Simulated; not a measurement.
# HgI2: the cell at several levels of theory, part 2 of 2

Plane waves.

### Step 3. Relaxation with r2SCAN+rVV10

The cell of step 2 is the starting point.

The input, input.yaml:

```yaml
crystal:
  lattice:
    - [2.2793952236, -3.7499407938, 0.0]
    - [2.2793952236, 3.7499407938, 0.0]
    - [0.0, 0.0, 13.5721394072]
  atoms:
    - { symbol: Hg, position: [0.6507514949, 0.3492485051, 0.001305962] }
    - { symbol: Hg, position: [0.3492485051, 0.6507514949, 0.501305962] }
    - { symbol: I, position: [0.6086086431, 0.3913913569, 0.6372451224] }
    - { symbol: I, position: [0.3913913569, 0.6086086431, 0.1372451224] }
    - { symbol: I, position: [0.090445056, 0.909554944, 0.3647499157] }
    - { symbol: I, position: [0.909554944, 0.090445056, 0.8647499157] }
kpoints:
  mp_grid: { grid: [6, 6, 2] }
hamiltonian:
  xc: r2scan
  dispersion: rvv10
scf:
  occupations: { method: fermi_dirac, width: 0.02 }
relax:
  f_tol: 0.005
  cell: {}
```

The run is started by

```console
$ dft run input.yaml --threads 2 --pin off --max-ram 18432MiB --backend cpu --events-out ev --progress --plain --runs-dir out
```

Standard output:

```text
Engine: dft, x86_64-unknown-linux-gnu
Pseudopotentials: kind: paw
Pseudopotential: Hg, paw, valence charge 20, recommended cutoff 500 eV (meta_gga), Hg.paw
Pseudopotential: I, paw, valence charge 17, recommended cutoff 500 eV (meta_gga), I.paw
Functional definition: r2SCAN+rVV10
  parameter k0 = 0.174
  parameter k1 = 0.065
  parameter a1 = 4.9479
  exchange = r2scan_x(k0 = k0, k1 = k1, a1 = a1)
  correlation = r2scan_c + rvv10(11.95, 0.0093)
Crystal: 6 atoms, lattice volume = 232.018 Å³
Basis set: ecut = 500 eV, 5869 PW (Γ), exchange–correlation on 144×144×480 points (64 copies of the dense FFT grid, shifted against one another)
Bands: 65, of which v1, the nominal top of the filled ones, is band 54 counted from 1 (53 counted from 0)
Symmetry: 4 space group operations
Space group: Cmc21 (ITA 36), of the structure as read, at distance tolerance 6.1e-5 Å
k-points: 26 of 72
Non-local potential: Hg, projectors of the file, l = 0: 3, l = 1: 2, l = 2: 2, l = 3: 1
Non-local potential: I, projectors of the file, l = 0: 2, l = 1: 2, l = 2: 2, l = 3: 2
PAW form: soft (Blöchl's): semilocal exchange-correlation on the pseudo side does not see the compensation charge
rVV10 density: all electrons in the spheres
PAW frozen core: Hg, regenerated for the run's functional (the file was generated under x = pbe(κ = 0.804, μ = 0.2195149727645171), c = pbe(β = 0.06672455060314922))
PAW frozen core: I, regenerated for the run's functional (the file was generated under x = pbe(κ = 0.804, μ = 0.2195149727645171), c = pbe(β = 0.06672455060314922))
PAW one-centre angular grid: Hg, 590 points (default); XC on 160 Gauss nodes
PAW one-centre angular grid: I, 590 points (default); XC on 160 Gauss nodes
Initial density: superposition of atomic densities (neutral atoms: chi_scale 0, normalization atom), corrected by the library's trained network
Initial wavefunctions: pseudopotential atomic-orbital guess
Functional: x = r2scan, c = r2scan + rvv10(b = 11.95, C = 0.0093); τ floored in thin density (d = 2e-4 eV/Å³)
SCF iter   1: F=—  HF=-57754.960912 eV  |F-HF|=—  |Δ(HF+E_count)|=         —  Δρ=4.84e-3  dr2=4.17e-2  dr2_τ=4.78e-2  ethr=1.77e-3  ⟨swp⟩=8.1  Hψ=7295  notcnv=0  defer=6
preconditioner: auto → Resta (q_TF=auto, 2.402 Å⁻¹)  ε∞=3.5  [insulator: Δε(μ)=1.924 eV  Ē_g=11.191 eV  σ=0.020 eV  W_gap=1.00  n_scr=52 (ndim 8)  ℏωp=17.6 eV  f_vac=0.134  D(μ)=0.00/eV (n_scr^D=0)  ε∞_Penn≈3.5]
SCF iter   2: F=—  HF=-57754.977312 eV  |F-HF|=—  |Δ(HF+E_count)|=   1.64e-2  Δρ=2.27e-3  dr2=6.81e-3  dr2_τ=1.45e-3  ethr=3.87e-5  ⟨swp⟩=3.0  Hψ=2930  notcnv=0  defer=131
SCF iter   3: F=—  HF=-57754.979482 eV  |F-HF|=—  |Δ(HF+E_count)|=   2.17e-3  Δρ=6.21e-4  dr2=8.85e-4  dr2_τ=2.60e-5  ethr=6.30e-6  ⟨swp⟩=2.0  Hψ=2910  notcnv=0  defer=53
automatic band count: iteration 3 solves 62 bands in place of 65: the levels show a gap, and the empty bands left out lie too high to hold charge; the band table lists the bands solved (type scf.n_extra_bands for more)
SCF iter   4: F=—  HF=-57754.979656 eV  |F-HF|=—  |Δ(HF+E_count)|=   1.74e-4  Δρ=1.70e-4  dr2=8.22e-5  dr2_τ=1.03e-5  ethr=8.19e-7  ⟨swp⟩=2.0  Hψ=2235  notcnv=0  defer=53
SCF iter   5: F=—  HF=-57754.979522 eV  |F-HF|=—  |Δ(HF+E_count)|=   1.34e-4  Δρ=5.60e-5  dr2=8.44e-6  dr2_τ=3.45e-7  ethr=7.61e-8  ⟨swp⟩=2.0  Hψ=2703  notcnv=0  defer=53
SCF iter   6: F=—  HF=-57754.979526 eV  |F-HF|=—  |Δ(HF+E_count)|=   4.51e-6  Δρ=1.48e-5  dr2=5.45e-7  dr2_τ=3.68e-8  ethr=7.81e-9  ⟨swp⟩=2.0  Hψ=2235  notcnv=0  defer=53
SCF iter   7: F=-57754.979526 eV  HF=-57754.979526 eV  |F-HF|=1.86e-8  |Δ(HF+E_count)|=   1.02e-7  Δρ=4.43e-6  dr2=6.13e-8  dr2_τ=2.59e-9  ethr=9.26e-11  ⟨swp⟩=5.2  Hψ=5921  notcnv=0
SCF 1 converged in 7 iterations: F = -57754.979526 eV  dr2 = 6.13e-8
relax step   1: F+E_penalty+E_count = -57754.97952645 eV  Δ(F+E_penalty+E_count) = +0.000e0 eV  max|allowed force component| = 1.560e-1 eV/Å  Δτ_max = 0.0000 Å  P = -0.281 GPa  Ω = 232.018 Å³  (7 SCF iters, dr2 threshold 1.00e-7 eV, accepted)
Crystal: 6 atoms, lattice volume = 236.536 Å³
Basis set: ecut = 500 eV, 5971 PW (Γ), exchange–correlation on 144×144×480 points (64 copies of the dense FFT grid, shifted against one another)
rVV10 density: all electrons in the spheres
Initial density: handed on by an earlier stage of this run
Initial wavefunctions: those handed on with the density
iter 1 solved again at ethr=1.03e-4 eV; its pass at ethr=3.10e-3 eV (dr2=1.11e-1 eV) is discarded
SCF iter   1: F=—  HF=-57754.122486 eV  |F-HF|=—  |Δ(HF+E_count)|=         —  Δρ=7.42e-3  dr2=1.18e-1  dr2_τ=1.73e0  ethr=1.03e-4  ⟨swp⟩=3.3  Hψ=8130  notcnv=0
automatic band count: iteration 1 solves 62 bands in place of 65: the levels show a gap, and the empty bands left out lie too high to hold charge; the band table lists the bands solved (type scf.n_extra_bands for more)
preconditioner: auto → Resta (q_TF=auto, 2.394 Å⁻¹)  ε∞=3.8  [insulator: Δε(μ)=2.147 eV  Ē_g=10.353 eV  σ=0.020 eV  W_gap=1.00  n_scr=52 (ndim 8)  ℏωp=17.4 eV  f_vac=0.156  D(μ)=0.00/eV (n_scr^D=0)  ε∞_Penn≈3.8]
SCF iter   2: F=—  HF=-57754.967552 eV  |F-HF|=—  |Δ(HF+E_count)|=   8.45e-1  Δρ=3.41e-3  dr2=1.57e-2  dr2_τ=2.48e-3  ethr=1.03e-4  ⟨swp⟩=4.4  Hψ=3661  notcnv=0
SCF iter   3: F=—  HF=-57754.972263 eV  |F-HF|=—  |Δ(HF+E_count)|=   4.71e-3  Δρ=1.45e-3  dr2=2.07e-3  dr2_τ=3.17e-4  ethr=1.45e-5  ⟨swp⟩=3.1  Hψ=3192  notcnv=0
SCF iter   4: F=—  HF=-57754.973687 eV  |F-HF|=—  |Δ(HF+E_count)|=   1.42e-3  Δρ=4.12e-4  dr2=3.37e-4  dr2_τ=3.60e-5  ethr=1.92e-6  ⟨swp⟩=2.0  Hψ=2324  notcnv=0
SCF iter   5: F=—  HF=-57754.973636 eV  |F-HF|=—  |Δ(HF+E_count)|=   5.06e-5  Δρ=9.57e-5  dr2=3.01e-5  dr2_τ=9.24e-7  ethr=3.12e-7  ⟨swp⟩=2.0  Hψ=2184  notcnv=0
SCF iter   6: F=—  HF=-57754.973647 eV  |F-HF|=—  |Δ(HF+E_count)|=   1.10e-5  Δρ=3.12e-5  dr2=2.64e-6  dr2_τ=1.69e-7  ethr=2.79e-8  ⟨swp⟩=2.0  Hψ=2288  notcnv=0
SCF iter   7: F=-57754.973648 eV  HF=-57754.973648 eV  |F-HF|=3.48e-8  |Δ(HF+E_count)|=   1.06e-6  Δρ=7.74e-6  dr2=1.50e-7  dr2_τ=1.03e-8  ethr=5.56e-10  ⟨swp⟩=5.1  Hψ=5775  notcnv=0
SCF 2 converged in 7 iterations: F = -57754.973648 eV  dr2 = 1.50e-7
relax step   2: F+E_penalty+E_count = -57754.97364828 eV  Δ(F+E_penalty+E_count) = +5.878e-3 eV  max|allowed force component| = 1.748e-1 eV/Å  Δτ_max = 0.1210 Å  P = +0.261 GPa  Ω = 236.536 Å³  energy of the carried Pulay correction = -8.838e-4 eV  (7 SCF iters, dr2 threshold 6.00e-7 eV, rejected (line search))
Crystal: 6 atoms, lattice volume = 234.535 Å³
Basis set: ecut = 500 eV, 5911 PW (Γ), exchange–correlation on 144×144×480 points (64 copies of the dense FFT grid, shifted against one another)
rVV10 density: all electrons in the spheres
iter 1 solved again at ethr=4.14e-5 eV; its pass at ethr=3.10e-3 eV (dr2=4.47e-2 eV) is discarded
SCF iter   1: F=—  HF=-57754.700503 eV  |F-HF|=—  |Δ(HF+E_count)|=         —  Δρ=4.90e-3  dr2=5.01e-2  dr2_τ=8.43e-1  ethr=4.14e-5  ⟨swp⟩=4.0  Hψ=8140  notcnv=0
automatic band count: iteration 1 solves 62 bands in place of 65: the levels show a gap, and the empty bands left out lie too high to hold charge; the band table lists the bands solved (type scf.n_extra_bands for more)
preconditioner: auto → Resta (q_TF=auto, 2.398 Å⁻¹)  ε∞=3.8  [insulator: Δε(μ)=2.027 eV  Ē_g=10.374 eV  σ=0.020 eV  W_gap=1.00  n_scr=52 (ndim 8)  ℏωp=17.5 eV  f_vac=0.143  D(μ)=0.00/eV (n_scr^D=0)  ε∞_Penn≈3.8]
SCF iter   2: F=—  HF=-57754.986193 eV  |F-HF|=—  |Δ(HF+E_count)|=   2.86e-1  Δρ=2.31e-3  dr2=5.38e-3  dr2_τ=1.36e-3  ethr=4.14e-5  ⟨swp⟩=4.2  Hψ=3771  notcnv=0
SCF iter   3: F=—  HF=-57754.988889 eV  |F-HF|=—  |Δ(HF+E_count)|=   2.70e-3  Δρ=1.14e-3  dr2=1.18e-3  dr2_τ=1.57e-4  ethr=4.98e-6  ⟨swp⟩=2.9  Hψ=3129  notcnv=0
SCF iter   4: F=—  HF=-57754.989741 eV  |F-HF|=—  |Δ(HF+E_count)|=   8.52e-4  Δρ=3.09e-4  dr2=1.81e-4  dr2_τ=1.03e-5  ethr=1.09e-6  ⟨swp⟩=2.3  Hψ=2423  notcnv=0
SCF iter   5: F=—  HF=-57754.989782 eV  |F-HF|=—  |Δ(HF+E_count)|=   4.10e-5  Δρ=7.41e-5  dr2=1.68e-5  dr2_τ=2.65e-7  ethr=1.67e-7  ⟨swp⟩=2.9  Hψ=2930  notcnv=0
SCF iter   6: F=—  HF=-57754.989804 eV  |F-HF|=—  |Δ(HF+E_count)|=   2.14e-5  Δρ=2.07e-5  dr2=1.52e-6  dr2_τ=4.69e-8  ethr=1.56e-8  ⟨swp⟩=2.0  Hψ=2117  notcnv=0
SCF iter   7: F=—  HF=-57754.989650 eV  |F-HF|=—  |Δ(HF+E_count)|=   1.54e-4  Δρ=4.06e-6  dr2=5.27e-8  dr2_τ=2.72e-9  ethr=1.41e-9  ⟨swp⟩=2.0  Hψ=2288  notcnv=0
SCF iter   8: F=—  HF=-57754.989650 eV  |F-HF|=—  |Δ(HF+E_count)|=   3.89e-9  Δρ=1.33e-6  dr2=3.41e-9  dr2_τ=2.45e-10  ethr=4.88e-11  ⟨swp⟩=2.0  Hψ=2809  notcnv=0
SCF iter   9: F=—  HF=-57754.989650 eV  |F-HF|=—  |Δ(HF+E_count)|=   1.25e-9  Δρ=4.34e-7  dr2=4.84e-10  dr2_τ=8.04e-11  ethr=3.15e-12  ⟨swp⟩=2.0  Hψ=2964  notcnv=0
SCF iter  10: F=-57754.989650 eV  HF=-57754.989650 eV  |F-HF|=1.46e-11  |Δ(HF+E_count)|=    0.00e0  Δρ=1.03e-7  dr2=2.20e-11  dr2_τ=1.18e-12  ethr=1.00e-12  ⟨swp⟩=3.9  Hψ=7134  notcnv=0
SCF 3 converged in 10 iterations: F = -57754.989650 eV  dr2 = 2.20e-11
relax step   3: F+E_penalty+E_count = -57754.98964963 eV  Δ(F+E_penalty+E_count) = -1.012e-2 eV  max|allowed force component| = 2.514e-2 eV/Å  Δτ_max = 0.0508 Å  P = -0.043 GPa  Ω = 234.535 Å³  energy of the carried Pulay correction = -4.945e-4 eV  (10 SCF iters, accepted)
[... 11 lines left out ...]
relax step   4: F+E_penalty+E_count = -57754.99038076 eV  Δ(F+E_penalty+E_count) = -7.311e-4 eV  max|allowed force component| = 1.815e-2 eV/Å  Δτ_max = 0.0010 Å  P = -0.012 GPa  Ω = 234.523 Å³  energy of the carried Pulay correction = -4.920e-4 eV  (4 SCF iters, dr2 threshold 1.07e-7 eV, accepted)
[... 13 lines left out ...]
relax step   5: F+E_penalty+E_count = -57754.99109161 eV  Δ(F+E_penalty+E_count) = -7.109e-4 eV  max|allowed force component| = 8.906e-3 eV/Å  Δτ_max = 0.0137 Å  P = -0.037 GPa  Ω = 235.559 Å³  energy of the carried Pulay correction = -6.940e-4 eV  (6 SCF iters, dr2 threshold 3.82e-8 eV, accepted)
[... 13 lines left out ...]
relax step   6: F+E_penalty+E_count = -57754.99110028 eV  Δ(F+E_penalty+E_count) = -8.669e-6 eV  max|allowed force component| = 7.177e-3 eV/Å  Δτ_max = 0.0074 Å  P = +0.022 GPa  Ω = 235.531 Å³  energy of the carried Pulay correction = -6.886e-4 eV  (6 SCF iters, dr2 threshold 7.94e-9 eV, accepted)
[... 12 lines left out ...]
relax step   7: F+E_penalty+E_count = -57754.99116938 eV  Δ(F+E_penalty+E_count) = -6.910e-5 eV  max|allowed force component| = 3.959e-4 eV/Å  Δτ_max = 0.0036 Å  P = -0.001 GPa  Ω = 235.480 Å³  energy of the carried Pulay correction = -6.787e-4 eV  (6 SCF iters, dr2 threshold 3.22e-9 eV, accepted)
rVV10 density: all electrons in the spheres
Initial wavefunctions: pseudopotential atomic-orbital guess (no wavefunctions were taken with the density)
iter 1 solved again at ethr=1.39e-6 eV; its pass at ethr=3.10e-3 eV (dr2=1.51e-3 eV) is discarded
SCF iter   1: F=—  HF=-57754.991780 eV  |F-HF|=—  |Δ(HF+E_count)|=         —  Δρ=6.77e-5  dr2=4.15e-7  dr2_τ=2.46e-6  ethr=1.39e-6  ⟨swp⟩=4.0  Hψ=11363  notcnv=0
eigensolver tolerance schedule: the retry pair's looser diagonalisation over-reported the residual by 3630.27 of it (diagonalisation noise at an unbounded share of the residual, at the tolerance the schedule requests for it); recorded, not acted on — ethr = c·dr2/N_el stays at c = 1.0e-1
preconditioner: auto → Resta (q_TF=auto, 2.396 Å⁻¹)  ε∞=3.4  [insulator: Δε(μ)=2.094 eV  Ē_g=11.196 eV  σ=0.020 eV  W_gap=1.00  n_scr=52 (ndim 8)  ℏωp=17.4 eV  f_vac=0.145  D(μ)=0.00/eV (n_scr^D=0)  ε∞_Penn≈3.4]
SCF iter   2: F=—  HF=-57754.991931 eV  |F-HF|=—  |Δ(HF+E_count)|=   1.51e-4  Δρ=3.41e-5  dr2=1.03e-7  dr2_τ=1.40e-6  ethr=3.84e-10  ⟨swp⟩=2.8  Hψ=3195  notcnv=0
SCF iter   3: F=—  HF=-57754.991937 eV  |F-HF|=—  |Δ(HF+E_count)|=   6.36e-6  Δρ=2.21e-6  dr2=5.62e-9  dr2_τ=4.48e-9  ethr=9.50e-11  ⟨swp⟩=3.0  Hψ=3094  notcnv=0
SCF iter   4: F=—  HF=-57754.991937 eV  |F-HF|=—  |Δ(HF+E_count)|=   1.58e-8  Δρ=7.17e-7  dr2=6.58e-10  dr2_τ=2.44e-10  ethr=5.21e-12  ⟨swp⟩=3.0  Hψ=3042  notcnv=0
SCF iter   5: F=-57754.991937 eV  HF=-57754.991937 eV  |F-HF|=4.37e-11  |Δ(HF+E_count)|=  9.82e-10  Δρ=1.26e-7  dr2=4.75e-11  dr2_τ=1.96e-11  ethr=1.00e-12  ⟨swp⟩=4.0  Hψ=7721  notcnv=0
SCF 8 converged in 5 iterations: F = -57754.991937 eV  dr2 = 4.75e-11
relax step   8: F+E_penalty+E_count = -57754.99193731 eV  Δ(F+E_penalty+E_count) = -7.679e-4 eV  max|allowed force component| = 3.450e-4 eV/Å  Δτ_max = 0.0000 Å  P = +0.002 GPa  Ω = 235.480 Å³  stress off target by 7.61e-3 GPa  SCF on the basis re-selected at this cell (its energy is not comparable with the rows above)  (5 SCF iters)
basis re-selected at this cell: Δ(F+E_penalty+E_count) = -7.679e-4 eV, ΔP = +0.002 GPa vs the last step (what re-selecting the basis moved, of the pressure what is left beyond the Pulay correction that the steps carried, after the strain that the cell walked since its last selection, with what the two solves' SCF thresholds leave and, on support functions, any second-order correction that the steps lacked; it is no measure of the basis error at this ecutwfc). This SCF's stress stands 7.61e-3 GPa from its target on what of the cell is left free (relax.cell.stress_tol is 5.00e-2 GPa) and its largest allowed force component is 3.45e-4 eV/Å (relax.f_tol is 5.00e-3 eV/Å): within both
SCF converged after 5 iterations
Free energy (F): -57754.991937 eV
Harris-Foulkes:  -57754.991937 eV  (|F-HF|=4.37e-11)
Internal energy: -57754.991937 eV  (E = F + TS)
E sigma→0 (E₀):  -57754.991937 eV
Fermi energy:    6.296336 eV
--- Per-component energies (eV) ---
  E_band       = -2718.001513
  E_kinetic    = 1958.081770
  E_local      = -15818.503457  (includes V_loc(G=0)·N_el)
  E_nonlocal   = -213.857955
  E_hartree    = 7521.096097
  E_xc         = -881.833152
  E_vxc        = -1130.780688  (∫ρ·V_xc dr)
  E_paw        = -39296.217301  (= ΣΔE_a)
  E_vpaw       = -2627.662083  (= ΣTr[D̂ρ^β])
  E_aug_tail   = 0.000499  (compensation charges beyond the density's cutoff)
  E_vtau       = 72.528025  (kinetic-family band-sum trace: ∫τ·v_τ [+ j·A + Jᵃ·Aᵃ] dr)
  E_ewald      = -11023.752794
  E_core_change = -0.005643  (= ΣΔE_core)
  E_smearing   = -0.000000  (= −TS)
  E_closure    = -0.000000  (closes the sum)
  Σ components = -57754.991937   (vs F -57754.991937, Δ=0.00e0)
--- Forces (eV/Å), atoms counted from 1 ---
  atom   1  Hg    -0.00000000    -0.00019772    -0.00002996
  atom   2  Hg     0.00000000     0.00019772    -0.00002996
  atom   3  I     -0.00000000    -0.00034497    -0.00017319
  atom   4  I      0.00000000     0.00034497    -0.00017319
  atom   5  I     -0.00000000     0.00029657     0.00020416
  atom   6  I      0.00000000    -0.00029657     0.00020416
  max |Σ_I F_I| component: 2.03e-6 eV/Å
--- Stress (GPa, compression-positive) ---
        0.000016       0.000000       0.000000
        0.000000      -0.002558       0.000000
        0.000000       0.000000       0.007615
  P = ⅓ Tr σ = 0.0017 GPa (0.017 kbar)
--- Relaxed structure (7 steps of the walk, 6 accepted, 1 SCFs on fresh bases) ---
  F+E_penalty+E_count = -57754.99193731 eV   max|allowed force component| = 3.450e-4 eV/Å   (the final SCF, on the basis selected at the relaxed cell)
  cell:  # Å, volume = 235.4799 Å³
    - [2.296703231577668, -3.7223994783838443, -1.536059942419428e-18]
    - [2.296703231577668, 3.7223994783838443, 1.5360599424194307e-18]
    - [8.241818719913723e-33, 5.5594530214452186e-18, 13.77196973581432]
  atoms:
    - { symbol: Hg, position: [0.6528890792625378, 0.3471109207374621, 0.0010421954337036644] }
    - { symbol: Hg, position: [0.3471109207374621, 0.6528890792625378, 0.5010421954337035] }
    - { symbol: I, position: [0.6049490112802853, 0.39505098871971456, 0.6346995452896813] }
    - { symbol: I, position: [0.39505098871971456, 0.6049490112802853, 0.1346995452896814] }
    - { symbol: I, position: [0.08848158092128927, 0.9115184190787107, 0.36755925937661493] }
    - { symbol: I, position: [0.9115184190787106, 0.08848158092128933, 0.8675592593766148] }
```

Wall time 3.7 min (2 threads of AMD EPYC 7R13 (Zen 3), shared host); peak memory 1.4 GiB.

The path of the relaxation:

| step | energy change (meV/atom) | largest force (eV/Å) | pressure (GPa) | volume (Å³/atom) |
| --- | --- | --- | --- | --- |
| 1 | 0.0 | 0.1560 | -0.28 | 38.670 |
| 2* | 1.0 | 0.1748 | 0.26 | 39.423 |
| 3 | -1.7 | 0.0251 | -0.04 | 39.089 |
| 4 | -1.8 | 0.0182 | -0.01 | 39.087 |
| 5 | -1.9 | 0.0089 | -0.04 | 39.260 |
| 6 | -1.9 | 0.0072 | 0.02 | 39.255 |
| 7 | -1.9 | 0.0004 | 0.00 | 39.247 |
| 8 | -2.1 | 0.0003 | 0.00 | 39.247 |

A star marks a trial step that the optimiser took back.

Step 8 solves the same cell on a plane-wave basis chosen anew, so the energy can jump there without a move.

The table lists every geometry solved, with passes on a fresh basis, whose energies don't compare exactly with the rows above.

|  | before | after | change |
| --- | --- | --- | --- |
| a (Å) | 4.559 | 4.593 | +0.76 % |
| b (Å) | 7.500 | 7.445 | -0.73 % |
| c (Å) | 13.572 | 13.772 | +1.47 % |
| volume (Å³/atom) | 38.670 | 39.247 | +1.49 % |
| shortest distance (Å) | 2.681 | 2.660 | -0.80 % |
| space group | Cmc2_1 | Cmc2_1 | same |

### Step 4. Relaxation with PBE-D4

input.yaml, as its differences from that of step 3:

```diff
@@ -15,4 +15,4 @@
 hamiltonian:
-  xc: r2scan
-  dispersion: rvv10
+  xc: pbe
+  dispersion: d4
 scf:
```

The run is started by

```console
$ dft run input.yaml --threads 2 --pin off --max-ram 18432MiB --backend cpu --events-out ev --progress --plain --runs-dir out
```

Standard output (excerpt; [...] marks lines left out):

```text
[...]
Pseudopotentials: kind: paw
Pseudopotential: Hg, paw, valence charge 20, recommended cutoff 420 eV (normal), Hg.paw
Pseudopotential: I, paw, valence charge 17, recommended cutoff 420 eV (normal), I.paw
Functional definition: PBE
[...]
Crystal: 6 atoms, lattice volume = 232.018 Å³
Basis set: ecut = 420 eV, 4535 PW (Γ), exchange–correlation on 60×60×192 points (8 copies of the dense FFT grid, shifted against one another)
Bands: 65, of which v1, the nominal top of the filled ones, is band 54 counted from 1 (53 counted from 0)
Symmetry: 4 space group operations
Space group: Cmc21 (ITA 36), of the structure as read, at distance tolerance 6.1e-5 Å
k-points: 26 of 72
[...]
SCF iter   1: F=—  HF=-57682.158412 eV  |F-HF|=—  |Δ(HF+E_count)|=         —  Δρ=9.81e-4  dr2=3.63e-3  ethr=1.77e-3  ⟨swp⟩=8.3  Hψ=7310  notcnv=0  defer=5
[...]
  P = ⅓ Tr σ = 0.0007 GPa (0.007 kbar)
--- Relaxed structure (5 steps of the walk, 4 accepted, 1 SCFs on fresh bases) ---
  F+E_penalty+E_count = -57682.16222786 eV   max|allowed force component| = 1.363e-3 eV/Å   (the final SCF, on the basis selected at the relaxed cell)
  cell:  # Å, volume = 230.2685 Å³
    - [2.2679502966155667, -3.7448858484825243, 5.277573187715101e-19]
    - [2.2679502966155667, 3.7448858484825243, -5.277573187715047e-19]
    - [1.6164599295830785e-32, -1.9101090650230166e-18, 13.556025276170583]
  atoms:
    - { symbol: Hg, position: [0.6507945100064867, 0.3492054899935133, 0.0013006406712077919] }
    - { symbol: Hg, position: [0.3492054899935133, 0.6507945100064867, 0.5013006406712078] }
    - { symbol: I, position: [0.6093823645518762, 0.3906176354481237, 0.6373382897767539] }
    - { symbol: I, position: [0.3906176354481237, 0.6093823645518762, 0.13733828977675405] }
    - { symbol: I, position: [0.0895090425244664, 0.9104909574755335, 0.3646620696520382] }
    - { symbol: I, position: [0.9104909574755335, 0.0895090425244664, 0.8646620696520381] }
```

Wall time 52 s (2 threads of AMD EPYC 7R13 (Zen 3), shared host); peak memory 0.79 GiB.

The path of the relaxation:

| step | energy change (meV/atom) | largest force (eV/Å) | pressure (GPa) | volume (Å³/atom) |
| --- | --- | --- | --- | --- |
| 1 | 0.0 | 0.0017 | -0.07 | 38.670 |
| 2 | -0.1 | 0.0075 | 0.01 | 38.406 |
| 3 | -0.1 | 0.0071 | 0.02 | 38.378 |
| 4* | -0.1 | 0.0230 | -0.07 | 38.366 |
| 5 | -0.1 | 0.0014 | 0.00 | 38.378 |
| 6 | -0.1 | 0.0014 | 0.00 | 38.378 |

A star marks a trial step that the optimiser took back.

The table lists every geometry solved, with passes on a fresh basis, whose energies don't compare exactly with the rows above.

|  | before | after | change |
| --- | --- | --- | --- |
| a (Å) | 4.559 | 4.536 | -0.50 % |
| b (Å) | 7.500 | 7.490 | -0.13 % |
| c (Å) | 13.572 | 13.556 | -0.12 % |
| volume (Å³/atom) | 38.670 | 38.378 | -0.75 % |
| shortest distance (Å) | 2.681 | 2.683 | +0.07 % |
| space group | Cmc2_1 | Cmc2_1 | same |

### Step 5. Results

This closing draws on all 2 parts.

| level | a (Å) | b (Å) | c (Å) | volume (Å³/atom) | space group | SCF geometries |
| --- | --- | --- | --- | --- | --- | --- |
| PBE-D3(BJ) | 4.559 | 7.500 | 13.572 | 38.670 | Cmc2_1 | 10 |
| r2SCAN+rVV10 | 4.593 | 7.445 | 13.772 | 39.247 | Cmc2_1 | 8 |
| PBE-D4 | 4.536 | 7.490 | 13.556 | 38.378 | Cmc2_1 | 6 |

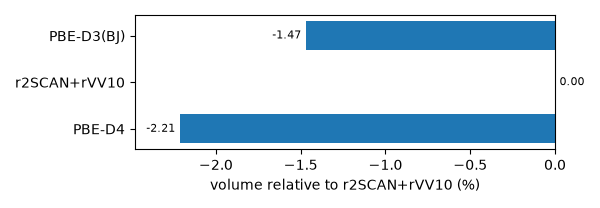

Relaxed volume of each level against r2SCAN+rVV10.

From the start to the first minimum the volume moved by -10.4 %. The volume runs from PBE-D4 (least) to r2SCAN+rVV10 (most), a spread of 2.3 %, or 0.7 % in length if all axes shared it alike.
